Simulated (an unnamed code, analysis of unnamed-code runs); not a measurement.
# V_Al (0) in a 56-atom cell of Al2HgS4 (Fd-3m), part 2 of 2

Wanted: the geometry of V_Al at charge 0 in Al2HgS4 (Fd-3m), and the states that it brings. We take a cell of 56 host atoms with 1 Al taken out.

unnamed code; plane-wave PAW DFT, LDA; relaxation and single points of a defect supercell.

So far: Set-up; Relaxation, LDA.

In doubt: warnings of the run leave room for a lower electronic state (step 2), so energies may not be the lowest and differences between runs may mislead.

**2. Relaxation, LDA (continued)**

Level of this step: plane-wave PAW DFT, LDA; relaxation of all atoms of a defect supercell (unnamed code).

The steps of the relaxation (22 of 23):

```csv
step,energy less that of the first step (eV),largest force component (eV/Å)
1,0.0000,0.7542
2,-0.5237,0.3673
3,-0.6680,0.0749
4,-0.6681,0.1003
5,-0.6793,0.0278
6,-0.6800,0.0145
7,-0.6803,0.0138
8,-0.6807,0.0100
9,-0.6809,0.0108
10,-0.6813,0.0150
11,-0.6815,0.0231
13,-0.6841,0.0212
14,-0.6817,0.1033
15,-0.6868,0.0500
16,-0.6828,0.0937
17,-0.6567,0.2194
18,-0.6903,0.0336
19,-0.6905,0.0694
20,-0.6839,0.0795
21,-0.6928,0.0269
22,-0.6938,0.0144
23,-0.6941,0.0081
```

Relaxation steps 14, 16, 17, 20 were tried and not accepted.

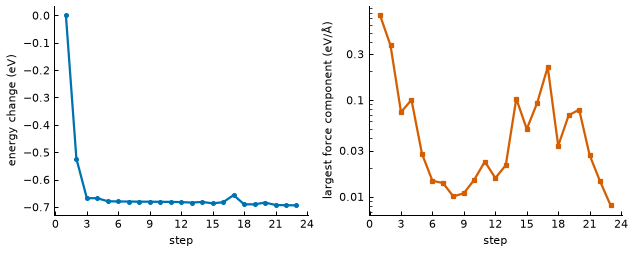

Energy and largest force along the relaxation.

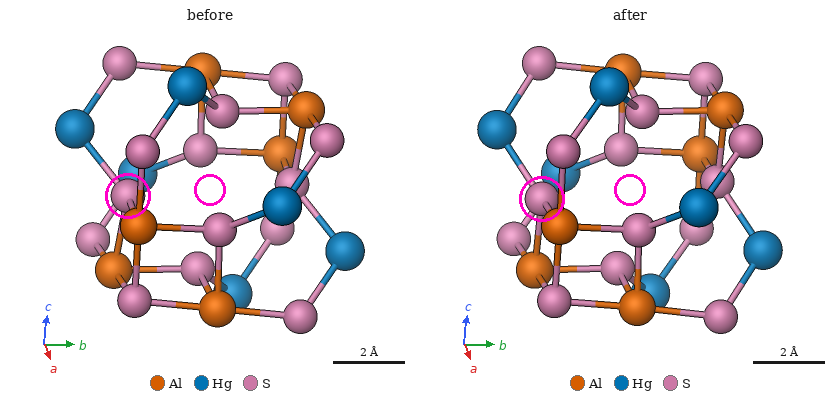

Before and after: the atoms that start within 5 Å of the centre. S48, which moves most, is ringed if it is among them. A ring with no atom in it marks the empty centre.

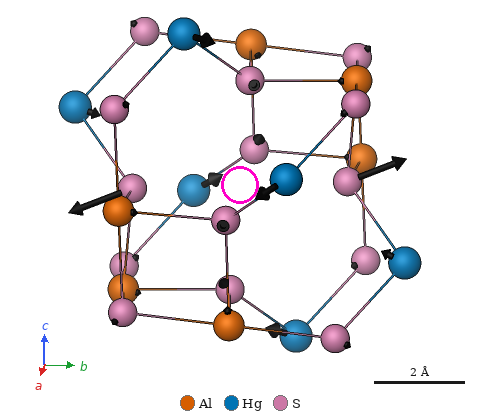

Displacements in the relaxation from the typed sites near the centre, exaggerated, the mean shift taken out; the longest in the cell stands for 0.21 Å. A ring marks the centre wherever it is empty.

The atoms that moved most (Å, from the sites as typed, ahead of the random displacement, the mean shift of all atoms taken out):

```csv
atom,dx,dy,dz,length
S48,0.067,-0.187,-0.066,0.209
S33,-0.064,0.169,0.060,0.191
Hg23,-0.033,-0.079,-0.065,0.108
Hg18,0.040,0.073,0.055,0.100
Hg21,0.058,-0.072,0.034,0.099
Hg16,-0.054,0.074,-0.036,0.099
S52,-0.044,-0.010,-0.030,0.054
S38,0.029,0.015,0.041,0.052
```

The largest force component ends at 0.0081 eV/Å, within the tolerance of 0.01 eV/Å. The energy fell by 0.69 eV, counted from the randomly displaced start.

Neighbours of the ideal centre at the end:

```csv
atom,distance (Å)
S52,2.370
S38,2.378
S28,2.385
S44,2.386
S33,2.590
S48,2.596
Al8,3.574
Al10,3.580
Al4,3.584
Al12,3.585
Al13,3.587
Al7,3.589
```

**3. Single point on the relaxed structure**

Defect states can disperse in a cell of this size, so the energy is taken again at a 2×2×2 shifted mesh, on the relaxed structure. This run also reports how far each state near the gap is spread, and the spin density at the nuclei.

The sampling is now a 2×2×2 shifted mesh.

File q0_M1.point/input.yaml:

```yaml
crystal:
  checkpoint: "../q0_M1.relax_smeared.run"
  host: checkpoint
basis:
  ecutwfc: 420
  xc_grid: 2
hamiltonian:
  xc: lda
kpoints:
  mp_grid: { grid: [2, 2, 2], shift: [0.5, 0.5, 0.5] }
magnetization:
  spin_polarized: true
  initial_magnetization: 1
  spin_locking: { lock_magnetization: hard }
scf:
  occupations: { method: fermi_dirac, width: 0.01 }
  max_iter: 60
output:
  forces: true
  eigenvalues: true
  charged_corrections:
    epsilon: 7.67
    static_epsilon: 13.09
    defect_position: [0.125, 0.375, 0.375]
  eigenstates: { localisation: true }
  populations: true
  efg: {}
checkpoint:
  write: "../q0_M1.point.run"
  compress: false
  write_wavefunctions: false
  write_every: 100000
```

Launch:

```sh
$ dft run input.yaml --threads 4 --pin off --max-ram 7536MiB --backend cpu --events-out ev --progress --plain --runs-dir out
```

Numbers of over 12 decimals in the logs are rounded to 6 here.

Output:

```text
[...]
crystal.checkpoint: the structure is that of <dir>, a `relax` run, at its step 23: its result, under lda at a charge of 0 e; 55 atoms read, 0 with a starting moment; the starting moments of 2 of its atoms are not taken as saved; [...]
Hg: output.efg is read without spin–orbit coupling, which moves field gradients at and beside such atoms by some per cent and up to a factor of two; PAW files take it under magnetization.noncollinear and magnetization.spin_orbit
[...]
Crystal: 55 atoms, lattice volume = 1056.108 Å³
Basis set: ecut = 420 eV, 20479 PW (Γ), exchange–correlation on 144×144×144 points (8 copies of the dense FFT grid, shifted against one another)
Bands: 254, of which v1, the nominal top of the filled ones, is band 199 counted from 1 (198 counted from 0)
Symmetry: 1 space group operations
[...]
k-points: 4 of 8 (time reversal used)
[...]
Starting moments: Σ|m| = 1 μB on 55 of 55 sites
[...]
SCF iter   1: F=—  HF=-143769.808903 eV  |F-HF|=—  |Δ(HF+E_count)|=         —  Δρ=3.27e-2 (↑3.21e-2 ↓3.27e-2)  dr2=1.13e2  dr2_m=1.06e-2  M=1.000 μB ∫|m|=1.001 μB  β_m=0.30  ethr=3.10e-3  ⟨swp⟩=7.0  Hψ=9030  notcnv=0  defer=186
[...]
SCF iter  28: F=-143741.430426 eV  HF=-143741.430426 eV  |F-HF|=1.18e-8  |Δ(HF+E_count)|=   3.78e-9  Δρ=3.54e-7 (↑2.25e-7 ↓3.54e-7)  dr2=1.39e-8  dr2_m=3.59e-10  M=1.000 μB ∫|m|=1.966 μB  ethr=1.35e-11  ⟨swp⟩=3.0  Hψ=3932  notcnv=0
SCF 1 converged in 28 iterations: F = -143741.430426 eV  dr2 = 1.39e-8
[...]
SCF converged after 28 iterations
[...]
Magnetization: 1.0000 μB (199.0000 up, 198.0000 down)
Absolute magnetization: 1.9661 μB (∫|ρ↑−ρ↓|, with the PAW one-centre terms)
[...]
Per-site moments (μB) at R_I (Å): [(0.000805078, 0.983412), (0.000361643, 0.989796), (0.000800288, 0.982407), [... 52 left out ...]
Free energy (F): -143741.430426 eV
[...]
Internal energy: -143741.420896 eV  (E = F + TS)
E sigma→0 (E₀):  -143741.425661 eV
Entropy (-TS):   -0.009530 eV (-0.173 meV/atom)
Fermi energy:    7.147745 (↑ 7.114432, ↓ 7.163869) eV
[...]
--- Forces (eV/Å), atoms counted from 1 ---
  atom   1  Al     0.00773463     0.00735725     0.00048136
  atom   2  Al    -0.00533914     0.00560462     0.00677420
  [... 1 atom left out ...]
  atom   4  Al    -0.04993814     0.01417587    -0.05149223
  [... 3 atoms left out ...]
  atom   8  Al    -0.04055040    -0.04189001     0.02732169
  [... 1 atom left out ...]
  atom  10  Al     0.05441647     0.01920499    -0.05402829
  [... 1 atom left out ...]
  atom  12  Al     0.05195749     0.02802805     0.04300406
  [... 15 atoms left out ...]
  atom  28  S     -0.03053244     0.16329057    -0.04938864
  [... 4 atoms left out ...]
  atom  33  S     -0.03310888    -0.13316411     0.04226621
  [... 4 atoms left out ...]
  atom  38  S      0.04045627     0.15049814     0.02118925
  [... 5 atoms left out ...]
  atom  44  S      0.05268750    -0.17477700     0.06036921
  [... 3 atoms left out ...]
  atom  48  S      0.04340260     0.19411519    -0.04948402
  [... 3 atoms left out ...]
  atom  52  S     -0.03890450    -0.16451417    -0.04519649
  [... 3 atoms left out ...]
  max |Σ_I F_I| component: 3.04e-5 eV/Å
--- PAW observables at the nuclei: V_zz in 10²¹ V/m², potentials from the cell's mean, atoms counted from 1 ---
  [... 6 lines on atoms farther from the defect left out ...]
  atom   4  Al V_zz =    -0.622731   η = 0.8243   by run symmetry: allowed
            electrostatic potential = -1228.878555 V   contact ρ = 9981.266843 e/Å³   contact ρ_s (e/Å³): all electrons -0.052078, valence -0.051906
  [... 6 lines on atoms farther from the defect left out ...]
  atom   8  Al V_zz =    +0.704366   η = 0.6414   by run symmetry: allowed
[...]
atom  10  Al V_zz =    +0.755499   η = 0.5932   by run symmetry: allowed
[...]
atom  12  Al V_zz =    -0.633944   η = 0.8313   by run symmetry: allowed
[...]
atom  28  S  V_zz =    +7.597837   η = 0.5038   by run symmetry: allowed
[...]
atom  33  S  V_zz =    +6.200295   η = 0.0680   by run symmetry: allowed
[...]
atom  38  S  V_zz =    +7.736255   η = 0.4800   by run symmetry: allowed
[...]
atom  44  S  V_zz =    +7.705895   η = 0.4461   by run symmetry: allowed
[...]
atom  48  S  V_zz =    +6.361964   η = 0.0561   by run symmetry: allowed
[...]
atom  52  S  V_zz =    +7.765598   η = 0.4800   by run symmetry: allowed
[...]
--- Band table (eV; the first three rows and the last of 8) ---
[...]
[... further k-points left out ...]
--- Löwdin populations: 55 sites ---
  site symbol       q [e]    m [muB]
     0     Al      2.5406     0.0004
     1     Al      2.5395    -0.0013
  [... 1 atom left out ...]
     3     Al      2.5419    -0.0051
  [... 3 atoms left out ...]
     7     Al      2.5438    -0.0039
  [... 1 atom left out ...]
     9     Al      2.5438    -0.0027
  [... 1 atom left out ...]
    11     Al      2.5418    -0.0054
  [... 15 atoms left out ...]
    27      S      6.3854     0.1577
  [... 4 atoms left out ...]
    32      S      6.3628    -0.3202
  [... 4 atoms left out ...]
    37      S      6.3840     0.1486
  [... 5 atoms left out ...]
    43      S      6.3833     0.2088
  [... 3 atoms left out ...]
    47      S      6.3701     0.3112
  [... 3 atoms left out ...]
    51      S      6.3834     0.1962
  [... 3 atoms left out ...]
  spilling = 0.009944 (of n_electrons = 397.000000)
```

Elapsed: 3.8 min, on 4 threads of Arm Neoverse V2, shared host; peak memory 5.1 GiB; 14 min of CPU time.

The column dr2 measures how far the density is from self-consistency, as an energy; F and HF (Harris–Foulkes) agree once it is small.

Under LDA at a 2×2×2 shifted mesh the largest force component on this structure is 0.19 eV/Å, so it isn't at rest in these settings.

States next to the filling edge at the first k-point, on the run's own zero (eigenstates.tsv). The participation number counts the atoms that a state is spread over, of 55; bands count from 0.

```csv
spin,band,energy (eV),occupation,participation,largest share on,share
down,192,6.590,1.00,34.4,S28,0.06
down,193,6.657,1.00,35.0,S34,0.06
down,194,6.759,1.00,34.9,S40,0.07
down,195,6.821,1.00,20.5,S38,0.13
down,196,7.038,1.00,16.2,S33,0.19
down,197,7.080,1.00,25.4,S28,0.13
down,198,7.186,0.10,8.8,S48,0.30
down,199,7.222,0.00,13.6,S38,0.15
down,200,9.215,0.00,39.2,Hg19,0.05
down,201,9.697,0.00,36.5,Hg22,0.06
down,202,10.012,0.00,41.9,Al9,0.05
up,193,6.625,1.00,34.6,S48,0.06
up,194,6.723,1.00,30.7,S52,0.08
up,195,6.754,1.00,38.5,S27,0.05
up,196,7.005,1.00,16.7,S48,0.19
up,197,7.018,1.00,26.5,S44,0.11
up,198,7.078,0.97,16.6,S38,0.13
up,199,7.152,0.02,9.6,S33,0.30
up,200,9.204,0.00,39.2,Hg22,0.05
up,201,9.683,0.00,36.5,Hg19,0.05
up,202,10.004,0.00,42.1,Al11,0.05
up,203,10.084,0.00,48.0,Al9,0.03
```

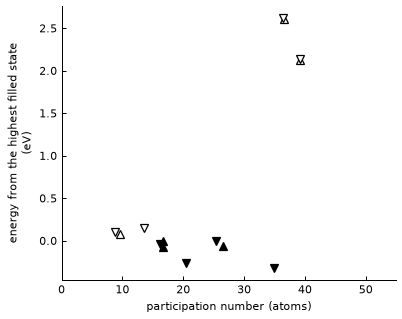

States next to the filling edge at the first k-point: energy against spread. Filled marks are occupied, open marks empty; triangles up and down are the spins.

Valence electrons by atom (Löwdin), nearest atoms first, with the excess over far atoms of the same element, which can also hold differences between inequivalent host sites (the log counts sites from 0):

```csv
atom,distance from the centre (Å),electrons,excess
S52,2.37,6.383,-0.001
S38,2.38,6.384,0.000
S28,2.38,6.385,0.001
S44,2.39,6.383,-0.001
S33,2.59,6.363,-0.021
S48,2.60,6.370,-0.014
Al8,3.57,2.544,0.006
Al10,3.58,2.544,0.006
```

The largest moments in the atoms' spheres: S33 -0.20, S48 0.19, S44 0.13, S52 0.13, S28 0.10, S38 0.09 μB.

Isotropic hyperfine couplings from the contact spin densities (Fermi contact term with core polarisation, no dipolar part), the largest:

```csv
atom,isotope,distance from the centre (Å),contact spin density (e/Å³),A (MHz)
Hg20,199Hg,4.16,-1.05,-126.3
Hg17,199Hg,4.18,0.844,101.3
Hg21,199Hg,4.15,-0.286,-34.3
Hg23,199Hg,4.15,-0.212,-25.5
Hg22,199Hg,6.62,-0.206,-24.7
S52,33S,2.37,0.461,23.5
S44,33S,2.39,0.455,23.2
Hg19,199Hg,6.62,-0.172,-20.7
Hg18,199Hg,4.14,-0.169,-20.3
S28,33S,2.38,0.366,18.6
```

From the caveats of place-levels on the LDA run of this state at a 2×2×2 shifted mesh, each cut to its opening words:

- charge 0 (1 μB): its sublattices stand up to 0.0435 Å off the host's, which by the two runs' forces adds about +0.01 eV to its energy against the host's, and moves the band [...]
- charge 0 (1 μB): its moments are held at its close (magnetization.spin_locking), by a field of 0.025 eV a Bohr magneton, and its energy and levels are of the state that this [...]

**4. Summary of results**

* charge: 0
* total moment: 1.00 μB, locked in the input
* energy over the lowest state of this charge, uncorrected: 0.07 eV
* energy gained in the first finished relaxation of this state as set up: 0.69 eV, from the randomly displaced start
* largest displacement from the ideal sites: 0.21 Å
* atoms nearest to the centre: S 2.37, S 2.38, S 2.38, S 2.39, S 2.59, S 2.60 Å
* states at the filling edge: filled in part
* largest moment in an atom's sphere: -0.20 μB on S33; 1 other comes within a tenth of that

With three holes on this vacancy, spin 3/2 (3 μB) is the likely ground state, so this state at a lower moment may be an excited one. place-levels (LDA) holds charge 0 at 3 μB (lowest) and 1 μB (0.07 eV over the lowest), and puts (0/−1) at 0.31 eV above the valence top, with a gap of 1.34 eV. At charge 0 the cell relaxes by 0.69 eV from its start (a figure that depends in part on that start) in its first finished relaxation; after the last one (LDA) atoms stand up to 0.21 Å from the ideal sites. Another run of this charge, with another spin or start, lies 0.07 eV lower under LDA at a 2×2×2 shifted mesh, a margin that sampling or further relaxation can turn. The energy fell by 0.694 eV from the randomly displaced start; against the sites as typed, S48 ends farthest off, by 0.21 Å, once the mean shift is taken out. Under LDA at a 2×2×2 shifted mesh, some levels at the filling edge are filled in part, under a smearing of 0.01 eV. Limits: LDA makes the gap too small and tends to spread out bound carriers; spin–orbit coupling, which can matter with heavy atoms, is left out; force components of up to 0.19 eV/Å remain in a run at the final settings.

[Logs are printed without paths, hosts, clocks, repeated set-up lines and the standing remarks that a program may print on its own settings, such as how far it seeks lower states.]

[Hosts, paths, dates, database ids (printed as entryN), source tags and the programs' standing remarks are cut or masked in the printed files.]

[A defect's name tells the site on which it was built; relaxed atoms can leave that site.]

[For some hosts the program warned that the k-mesh of the response run may be too coarse for force constants and the static dielectric constant; such warnings are not shown here.]
